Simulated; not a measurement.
# Zone-centre vibrations of AlN

AlN in the hexagonal space group P6₃mc; a = 3.089 Å and c = 4.943 Å. Zone-centre modes computed with LDA by linear response (a plane-wave cutoff of 420 eV and 9 × 9 × 6 k-points), at the computed lattice constants. Each line is drawn with a width of 12 cm⁻¹, chosen for the plot; the lines are those of transverse modes, and the longitudinal ones of polar modes lie higher.

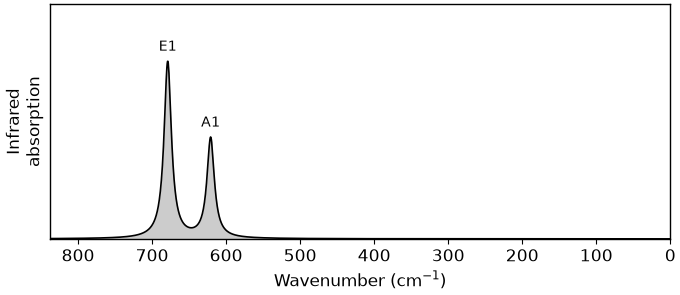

## Questions

1. At which wavenumber is the strongest infrared line?
2. How many lines does the infrared spectrum show, counting those above 3 % of the strongest?

## Answers

1. 678.9 cm⁻¹.
2. Two, although there are 9 optical modes at the zone centre.

| frequency (cm⁻¹) | modes | infrared (strongest = 100) |
| --- | --- | --- |
| 239.5 | 2 | 0 |
| 553.6 | 1 | 0 |
| 620.9 | 1 | 57 |
| 667.5 | 2 | 0 |
| 678.9 | 2 | 100 |
| 729.8 | 1 | 0 |

Measured cost: 16 s on 8 threads of Arm Neoverse V1, shared host (DFPT phonons, LDA, AlN, 4 atoms, k-mesh 9×9×6, cutoff 420 eV).
